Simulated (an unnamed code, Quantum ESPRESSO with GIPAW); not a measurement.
# Shieldings and field gradients in CO2

Aim: the magnetic shielding tensor of every site in CO2 and the field gradients at its nuclei.

Method: DFT, PBEsol, plane-wave PAW (pslibrary 1.0.0 recipes), scalar-relativistic, GIPAW; a patched development version of the program, in Quantum ESPRESSO with GIPAW 8.0dev (patched build).

## Step 1: The structure

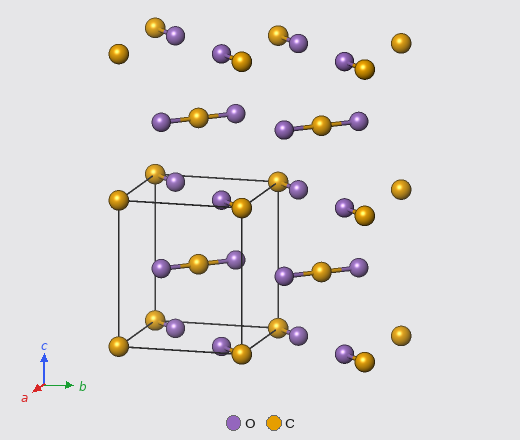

Start, viewed slightly off an axis; oxygen purple, carbon orange. 1×2×2 cells are drawn. Bonds to atoms that aren't drawn are left out. Some periodic images of atoms are drawn too.

The cell is an entry of the Crystallography Open Database; it need not be the form that is stable at ambient conditions.

This structure had its atoms relaxed beforehand (DFT, PBEsol, plane-wave PAW (pslibrary 1.0.0 recipes), Quantum ESPRESSO with GIPAW), starting from the database entry, since shieldings follow bond lengths closely.

## Step 2: Ground state

GIPAW is a response on top of the ground state, so the wavefunctions come first. Their errors pass straight into the induced current, hence the tight threshold. No empty states are asked for: the response is solved without them. The mesh has a spacing of 0.39 Å⁻¹ at most. The PAW files were made with ld1.x from the pslibrary 1.0.0 recipes, with GIPAW reconstruction switched on.

scf.in reads:

```
&control
  calculation = 'scf'
  prefix = 'x'
  outdir = './tmp/'
  pseudo_dir = './'
/
&system
  ibrav = 0
  nat = 6
  ntyp = 2
  ecutwfc = 55
  ecutrho = 330
  nbnd = 16
/
&electrons
  conv_thr = 1.0d-10
  mixing_beta = 0.7
  electron_maxstep = 100
/
ATOMIC_SPECIES
  O 15.999 O.pbesol-n-kjpaw_psl.1.0.0-gipaw.UPF
  C 12.011 C.pbesol-n-kjpaw_psl.1.0.0-gipaw.UPF
CELL_PARAMETERS angstrom
  3.51610000 0.00000000 0.00000000
  0.00000000 3.51610000 0.00000000
  0.00000000 0.00000000 4.10430000
ATOMIC_POSITIONS crystal
  O 0.73378866 0.26621134 0.50000000
  O 0.76621134 0.76621134 -0.00000000
  O 0.26621134 0.73378866 0.50000000
  O 0.23378866 0.23378866 0.00000000
  C 0.50000000 0.50000000 0.50000000
  C 0.00000000 0.00000000 0.00000000
K_POINTS automatic
  5 5 4 0 0 0
```

Command:

```
> mpirun -np 4 pw.x -nk 4 -in scf.in > scf.out
```

Log:

```text
using ibrav=0 with symmetry is DISCOURAGED, use correct ibrav instead

     bravais-lattice index     =            0
     lattice parameter (alat)  =       6.6445  a.u.
     unit-cell volume          =     342.4192 (a.u.)^3
     number of atoms/cell      =            6
     number of atomic types    =            2
     number of electrons       =        32.00
     number of Kohn-Sham states=           16
     kinetic-energy cutoff     =      55.0000  Ry
     charge density cutoff     =     330.0000  Ry
     scf convergence threshold =      1.0E-10
     mixing beta               =       0.7000
     number of iterations used =            8  plain     mixing
     Exchange-correlation= SLA-PW-PSX-PSC
                           (   1   4  10   8   0   0   0)
[...]
O                 6.00    15.99900     O ( 1.00)
     C                 4.00    12.01100     C ( 1.00)

     16 Sym. Ops., with inversion, found ( 8 have fractional translation)
[...]
number of k points=    18
[...]
Dense  grid:    34741 G-vectors     FFT dimensions: (  40,  40,  48)

     Smooth grid:    18885 G-vectors     FFT dimensions: (  32,  32,  40)

     Check: negative core charge=   -0.000010

     Initial potential from superposition of free atoms

     starting charge      31.9999, renormalised to      32.0000
     Starting wfcs are   24 randomized atomic wfcs

     Self-consistent Calculation

     iteration #  1     ecut=    55.00 Ry     beta= 0.70
     Davidson diagonalization with overlap
     ethr =  1.00E-02,  avg # of iterations =  2.6

     total energy              =    -200.14299078 Ry
     estimated scf accuracy    <       0.82313268 Ry

     iteration #  2     ecut=    55.00 Ry     beta= 0.70
     Davidson diagonalization with overlap
     ethr =  2.57E-03,  avg # of iterations =  6.5

     total energy              =    -200.67587103 Ry
     estimated scf accuracy    <       0.24901928 Ry

     iteration #  3     ecut=    55.00 Ry     beta= 0.70
     Davidson diagonalization with overlap
     ethr =  7.78E-04,  avg # of iterations =  4.4

     total energy              =    -200.66932605 Ry
     estimated scf accuracy    <       0.12476248 Ry

[...]
c_bands:  3 eigenvalues not converged
     c_bands: 3 eigenvalues not converged on the other pools
[...]
c_bands:  1 eigenvalues not converged
[...]
total energy              =    -200.74739421 Ry
[...]
iteration # 48     ecut=    55.00 Ry     beta= 0.70
     Davidson diagonalization with overlap
     ethr =  2.15E-11,  avg # of iterations =  1.1

     total energy              =    -200.74739421 Ry
     estimated scf accuracy    <          6.3E-09 Ry

     iteration # 49     ecut=    55.00 Ry     beta= 0.70
     Davidson diagonalization with overlap
     ethr =  1.96E-11,  avg # of iterations =  4.7

     End of self-consistent calculation
     [one-electron energies left out]

!    total energy              =    -200.74739421 Ry
     total all-electron energy =      -751.754668 Ry
     estimated scf accuracy    <          7.3E-11 Ry

     The total energy is the sum of the following terms:
     one-electron contribution =     -39.86700337 Ry
     hartree contribution      =      38.52267462 Ry
     xc contribution           =     -38.49482921 Ry
     ewald contribution        =    -112.36744787 Ry
     one-center paw contrib.   =     -48.54078837 Ry

     convergence has been achieved in  49 iterations
[...]
JOB DONE.
```

It converged in 49 cycles to an estimated accuracy of 7e-11 Ry, on 18 irreducible k-points.

## Step 3: GIPAW: job nmr

A uniform field breaks periodicity, so gipaw.x applies it as a wave of small q and takes the limit. It solves for the first-order states, builds the induced current and gets the field at each nucleus by Biot–Savart; the PAW spheres add what the smooth waves miss near the nuclei. pawproj makes the reconstruction use the PAW data sets' own projectors.

nmr.in reads:

```
&inputgipaw
  job = 'nmr'
  prefix = 'x'
  tmp_dir = './tmp/'
  restart_mode = 'from_scratch'
  verbosity = 'low'
  q_gipaw = 0.01
  spline_ps = .true.
  conv_threshold = 1.0d-11
  use_nmr_macroscopic_shape = .false.
  pawproj(1) = .true.
  pawproj(2) = .true.
/
```

Command:

```
> mpirun -np 4 gipaw.x -in nmr.in > nmr.out
```

Log:

```text
[banner, memory and clock lines left out]
[a note of our patched build left out]

     Parallelizing q-star over 1 images

     IMPORTANT: XC functional enforced from input :
     Exchange-correlation= PBESOL
                           (   1   4  10   8   0   0   0)
     Any further DFT definition will be discarded
     Please, verify this is what you really want

     Check: negative core charge=   -0.000010
[...]
alpha_pv=     45.0983 eV

     spline_ps is .false., expect some extrapolation errors

     q-space interpolation up to    66.00 Rydberg

     GIPAW job: nmr
     NMR macroscopic correction: no
[...]
Computing the magnetic susceptibility     isolve=0    ethr=  0.1000E-10
     Starting from scratch
     k-point #    1 of    18      pool #  1
[...]
End of magnetic susceptibility calculation

     f-sum rule (1st term):
           -29.9706          0.0000          0.0000
             0.0000        -29.9706          0.0000
             0.0000          0.0000        -29.9426

     f-sum rule (2nd term):
            -0.7088          0.0000          0.0000
             0.0000         -0.7088          0.0000
             0.0000          0.0000         -0.7366

     f-sum rule (should be   -30.6776):
           -30.6794          0.0000          0.0000
             0.0000        -30.6794          0.0000
             0.0000          0.0000        -30.6792

[... susceptibilities left out ...]
     Contributions to the NMR chemical shifts: -------------------------------

     Macroscopic shape contribution in ppm:                    0.00
             0.0000          0.0000          0.0000
             0.0000          0.0000          0.0000
             0.0000          0.0000          0.0000

     Core contribution in ppm:

     Atom  1  O   pos: (  0.733789  0.266211  0.583644)  core sigma:         270.50
     Atom  2  O   pos: (  0.766211  0.766211  0.000000)  core sigma:         270.50
     Atom  3  O   pos: (  0.266211  0.733789  0.583644)  core sigma:         270.50
     Atom  4  O   pos: (  0.233789  0.233789  0.000000)  core sigma:         270.50
     Atom  5  C   pos: (  0.500000  0.500000  0.583644)  core sigma:         199.99
     Atom  6  C   pos: (  0.000000  0.000000  0.000000)  core sigma:         199.99

     Bare contribution in ppm:

     Atom  1  O   pos: (  0.733789  0.266211  0.583644)  bare sigma:          28.42
[...]
Atom  2  O   pos: (  0.766211  0.766211  0.000000)  bare sigma:          28.42
[...]
Atom  3  O   pos: (  0.266211  0.733789  0.583644)  bare sigma:          28.42
[...]
Atom  4  O   pos: (  0.233789  0.233789  0.000000)  bare sigma:          28.42
[...]
Atom  5  C   pos: (  0.500000  0.500000  0.583644)  bare sigma:         -57.79
[...]
Atom  6  C   pos: (  0.000000  0.000000  0.000000)  bare sigma:         -57.79
[...]
Diamagnetic contribution in ppm:

     Atom  1  O   pos: (  0.733789  0.266211  0.583644)  dia sigma:          17.42
[...]
Atom  2  O   pos: (  0.766211  0.766211  0.000000)  dia sigma:          17.42
[...]
Atom  3  O   pos: (  0.266211  0.733789  0.583644)  dia sigma:          17.42
[...]
Atom  4  O   pos: (  0.233789  0.233789  0.000000)  dia sigma:          17.42
[...]
Atom  5  C   pos: (  0.500000  0.500000  0.583644)  dia sigma:           4.72
[...]
Atom  6  C   pos: (  0.000000  0.000000  0.000000)  dia sigma:           4.72
[...]
Paramagnetic contribution in ppm:

     Atom  1  O   pos: (  0.733789  0.266211  0.583644)  para sigma:           6.64
[...]
Atom  2  O   pos: (  0.766211  0.766211  0.000000)  para sigma:           6.64
[...]
Atom  3  O   pos: (  0.266211  0.733789  0.583644)  para sigma:           6.64
[...]
Atom  4  O   pos: (  0.233789  0.233789  0.000000)  para sigma:           6.64
[...]
Atom  5  C   pos: (  0.500000  0.500000  0.583644)  para sigma:         -82.43
[...]
Atom  6  C   pos: (  0.000000  0.000000  0.000000)  para sigma:         -82.43
[...]
Paramagnetic US occ-occ contribution in ppm:

     Atom  1  O   pos: (  0.733789  0.266211  0.583644)  para_oo sigma:          -3.49
[...]
Atom  2  O   pos: (  0.766211  0.766211  0.000000)  para_oo sigma:          -3.49
[...]
Atom  3  O   pos: (  0.266211  0.733789  0.583644)  para_oo sigma:          -3.49
[...]
Atom  4  O   pos: (  0.233789  0.233789  0.000000)  para_oo sigma:          -3.49
[...]
Atom  5  C   pos: (  0.500000  0.500000  0.583644)  para_oo sigma:          -1.03
[...]
Atom  6  C   pos: (  0.000000  0.000000  0.000000)  para_oo sigma:          -1.03
[...]
Paramagnetic US L_R Q_R contribution in ppm:

     Atom  1  O   pos: (  0.733789  0.266211  0.583644)  para_lq sigma:        -206.32
[...]
Atom  2  O   pos: (  0.766211  0.766211  0.000000)  para_lq sigma:        -206.32
[...]
Atom  3  O   pos: (  0.266211  0.733789  0.583644)  para_lq sigma:        -206.32
[...]
Atom  4  O   pos: (  0.233789  0.233789  0.000000)  para_lq sigma:        -206.32
[...]
Atom  5  C   pos: (  0.500000  0.500000  0.583644)  para_lq sigma:         -27.45
[...]
Atom  6  C   pos: (  0.000000  0.000000  0.000000)  para_lq sigma:         -27.45
[...]
Total NMR chemical shifts in ppm: ---------------------------------------
     (adopting the Simpson convention for anisotropy and asymmetry)-----------

     Atom  1  O   pos: (  0.733789  0.266211  0.583644)  Total sigma:         113.17
           163.2611       -137.9498          0.0000
          -137.9498        163.2611          0.0000
            -0.0000          0.0000         13.0028

     O       1    anisotropy:    282.05    eta:    0.0655
[...]
Atom  2  O   pos: (  0.766211  0.766211  0.000000)  Total sigma:         113.17
[... its tensor is left out ...]
     Atom  3  O   pos: (  0.266211  0.733789  0.583644)  Total sigma:         113.17
[... its tensor is left out ...]
     Atom  4  O   pos: (  0.233789  0.233789  0.000000)  Total sigma:         113.17
[... its tensor is left out ...]
     Atom  5  C   pos: (  0.500000  0.500000  0.583644)  Total sigma:          36.01
            89.1988       -165.0875          0.0000
          -165.0875         89.1988          0.0000
             0.0000         -0.0000        -70.3591

     C       5    anisotropy:    327.41    eta:    0.0253
[...]
Atom  6  C   pos: (  0.000000  0.000000  0.000000)  Total sigma:          36.01
[... its tensor is left out ...]
```

The f-sum rule is met to 0.0018 of 30.7 (0.006 %). Converged shieldings require that this miss be small, but a small miss does not prove them.

From the symmetric part of each tensor, with principal values σ11 ≤ σ22 ≤ σ33: σ_iso is their mean, the span is σ33 − σ11 and the skew 3(σ_iso − σ22)/span. (gipaw.x prints an anisotropy in another convention.)

```
site  atom no.  atoms in cell  σ_iso (ppm)  span (ppm)  skew
   O         1              4        113.2       288.2  0.91
   C         5              2         36.0       330.2  0.97
```

The macroscopic shape term is switched off. For a spherical sample the valence susceptibility of this run would add about 10 ppm to every site, a rough estimate, since the susceptibility converges slowly and lacks part of the PAW terms. Differences within the crystal don't depend on it, but shieldings of different compounds can't be compared to better than a few ppm without it.

In this run the largest span is that of C (site symmetry mmm), with principal values -75.9, -70.4 and 254.3 ppm. On O the most shielded direction lies along its short bond to C: a field along the bond can't mix the bonding orbital with those across it, so the paramagnetic term is smallest there.

## Step 4: Field gradients

17O has a quadrupole moment, which couples to the field gradient and broadens the lines. The gradient is a property of the ground-state density and needs no response; it is taken from a second code that counts the whole PAW charge. C_Q = eQV_zz/h, with Q = -0.02558 barn for 17O.

This step: DFT, PBEsol, plane-wave PAW, default files (PAW set soft_2), scalar-relativistic, field gradients (unnamed code), on the same atoms.

input.yaml reads:

```yaml
crystal:
  lattice:
    - [3.5161, 0.0, 0.0]
    - [0.0, 3.5161, 0.0]
    - [0.0, 0.0, 4.1043]
  atoms:
    - { symbol: O, position: [0.7337886552, 0.2662113448, 0.5] }
    - { symbol: O, position: [0.7662113448, 0.7662113448, 0.0] }
    - { symbol: O, position: [0.2662113448, 0.7337886552, 0.5] }
    - { symbol: O, position: [0.2337886552, 0.2337886552, 0.0] }
    - { symbol: C, position: [0.5, 0.5, 0.5] }
    - { symbol: C, position: [0.0, 0.0, 0.0] }
kpoints:
  mp_grid: { grid: [5, 5, 4] }
scf:
  occupations: { method: fixed }
hamiltonian:
  xc: pbesol
  pseudopotentials: { kind: paw, frozen_core: stored }
output:
  forces: false
  stress: false
  efg: { quadrupole_moments_barn: { O: -0.02558 } }
```

Command:

```
> dft run input.yaml --threads 4 --pin off --max-ram 8192MiB --backend cpu --events-out ev --progress --plain --runs-dir out
```

Log:

```text
[... set-up, SCF cycles and energies left out ...]
--- PAW observables at the nuclei: V_zz in 10²¹ V/m², potentials from the cell's mean, atoms counted from 1 ---
  atom   1  O  V_zz =    +7.570818   η = 0.1375   by run symmetry: allowed   C_q = -4.6827 MHz
  atom   2  O  V_zz =    +7.570818   η = 0.1375   by run symmetry: allowed   C_q = -4.6827 MHz
  atom   3  O  V_zz =    +7.570818   η = 0.1375   by run symmetry: allowed   C_q = -4.6827 MHz
  atom   4  O  V_zz =    +7.570818   η = 0.1375   by run symmetry: allowed   C_q = -4.6827 MHz
  atom   5  C  V_zz =    -2.615532   η = 0.2230   by run symmetry: allowed
  atom   6  C  V_zz =    -2.615532   η = 0.2230   by run symmetry: allowed
[the lines on potentials at the nuclei are left out]
```

Run time: 0.29 s. Hardware: 4 threads; peak memory 0.28 GiB; 0.75 s of CPU time.

Among nuclei of half-integer spin the second-order effect is largest for 17O on O (spin 5/2, C_Q -4.68 MHz): at 9.4 T it moves the centre of gravity of the MAS line by -45 ppm from δ_iso, and by a quarter of that at twice the field, by δ_Q = −(3/40)(C_Q/ν0)²(1 + η²/3)[I(I+1) − 3/4]/[I²(2I−1)²] × 10⁶ ppm with ν0 = 54.3 MHz.

## Step 5: Sites, surroundings and shifts

A shielding is counted from the bare nucleus and a shift from a reference compound, with the opposite sign. Here the reference is a mean over several measured solids, with the slope held at one.

To turn shieldings into shifts, lines fitted to measured solids are used. 13C: δ = (162.2 − σ), zero at TMS, fitted to 6 measured values, from C, KHCO3, Li2CO3, MgCO3, Na2CO3 and SiC, with a scatter of 0.77 ppm r.m.s., on σ without the shape term. Kinds of site that fitted badly were split off after the misses were seen, so the scatter is that of the points kept.

Covalently bonded atoms count as neighbours within 1.18 times the sum of their radii. Otherwise a cation's neighbours lie within 1.2 times its shortest bond (1.3 for large cations, each anion's radius taken off where they differ), and an anion's are the cations that count it.

```
site  atom no.  atoms in cell  surroundings  bonds (Å)  δ_iso (ppm)  C_Q (MHz)   η_Q
   O         1              4    bound to C      1.163            -      -4.68  0.14
   C         5              2           CO2      1.163        126.2          -     -
```

Simulated spectrum, 13C MAS at 60 kHz, 7.05 T (75.5 MHz), lines broadened by 0.8 ppm; rigid lattice, with dipolar and J couplings left out: a single narrow line at 126.2 ppm.

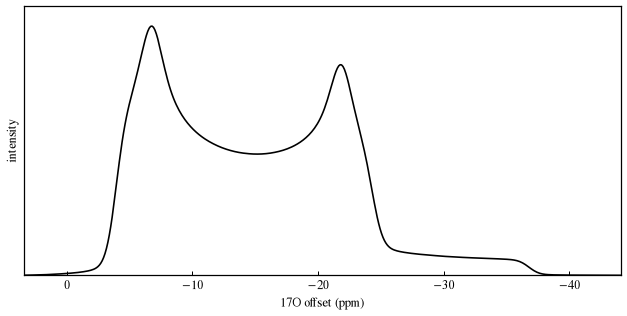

Simulated spectrum: 17O fast MAS, 16.4 T (94.7 MHz), central transition to second order, lines broadened by 1.5 ppm; the axis counts ppm from the isotropic position of O, as −Δσ; rigid lattice, with dipolar and J couplings and satellite transitions left out. Most prominent maxima (ppm: height): -6.8: 1.00, -21.8: 0.84.

## Step 6: Other settings and structures

Each row names what was changed: the structure as given shows what the relaxation did; another mesh tests the sampling of the zone; another cutoff tests the basis; another functional shows how far the paramagnetic term hangs on the exchange-correlation form.

Changes of σ_iso (ppm) against the run above (PBEsol, cutoffs 55 and 330 Ry, mesh 5×5×4).

```
                           run  f-sum miss      O     C
            structure as given      0.0015  +17.5  +3.7
                    mesh 6×6×5      0.0017   +0.0  -0.0
         cutoffs 70 and 420 Ry      9.0e-4   +0.2  -0.6
mesh 3×3×2 (coarse on purpose)       0.020   +0.9  +0.0
                      Wu-Cohen      0.0017   -1.3  -1.2
```

The largest move is +17.5 ppm, on O, from structure as given.

## Step 7: A bad input

One more run, with a slip of the kind that is easily made.

nmr.in: that of step 3 with these lines changed.

```diff
@@ -1,3 +1,3 @@
 &inputgipaw
-  job = 'nmr'
+  job = 'cs'
   prefix = 'x'
```

Command:

```
> mpirun -np 4 gipaw.x -in nmr.in > nmr.out
```

Log:

```text
[banner, memory and clock lines left out]
[a note of our patched build left out]

     Parallelizing q-star over 1 images

     IMPORTANT: XC functional enforced from input :
     Exchange-correlation= PBESOL
                           (   1   4  10   8   0   0   0)
     Any further DFT definition will be discarded
     Please, verify this is what you really want

     Check: negative core charge=   -0.000010
[...]
alpha_pv=     45.0983 eV

     spline_ps is .false., expect some extrapolation errors

     q-space interpolation up to    66.00 Rydberg

     GIPAW job: cs

     Error in routine gipaw_main:
     wrong or undefined job in input

     stopping ...
```

The program stopped with an error: Error in routine gipaw_main: wrong or undefined job in input. The fault: an unknown job. 

## Step 8: Results

```yaml
13c_shift: 126.2 ppm
17o_shielding_without_shape_term: 113.2 ppm
17o_size_of_c_q: 4.68 MHz
```

13C has one site (CO2), with isotropic shift 126.2 ppm. Going to mesh 6×6×5 changes no isotropic shielding by more than 0.025 ppm, so the main run is converged in that respect. Going to cutoffs 70 and 420 Ry changes no isotropic shielding by more than 0.62 ppm, so the main run is converged in that respect. The cheaper run with mesh 3×3×2 is off by 0.0094 ppm on C, and by 0.87 ppm at most. The largest change with the functional is 1.3 ppm in absolute shielding; part of that drops out once each functional has its own reference line. In PBE checks against another PAW code, field gradients made this way came out (cores as stored) 4 to 9 % larger on O (three silicas and corundum) and 6 % smaller on Al (corundum alone). This build of gipaw.x prints that it is not audited and that its numbers are no references by themselves. It also reports spline_ps as false although the input sets it; why was not traced. The field gradients use PAW files made for PBE. pw.x warned of eigenvalues not converged in some cycles of 5 ground-state runs, which then met the threshold.

[Banner, clock, file and message-heading lines were taken out of the pw.x and gipaw.x logs.]

[Logs are printed without paths, hosts, clocks, repeated set-up lines and the standing remarks that a program may print on its own settings, such as how far it seeks lower states.]

[Hosts, paths, dates, database ids (printed as entryN), source tags and the programs' standing remarks are cut or masked in the printed files.]

[Where no reference line passes its bar on scatter, no shift is given, so a measured shift of this compound may stand uncompared.]
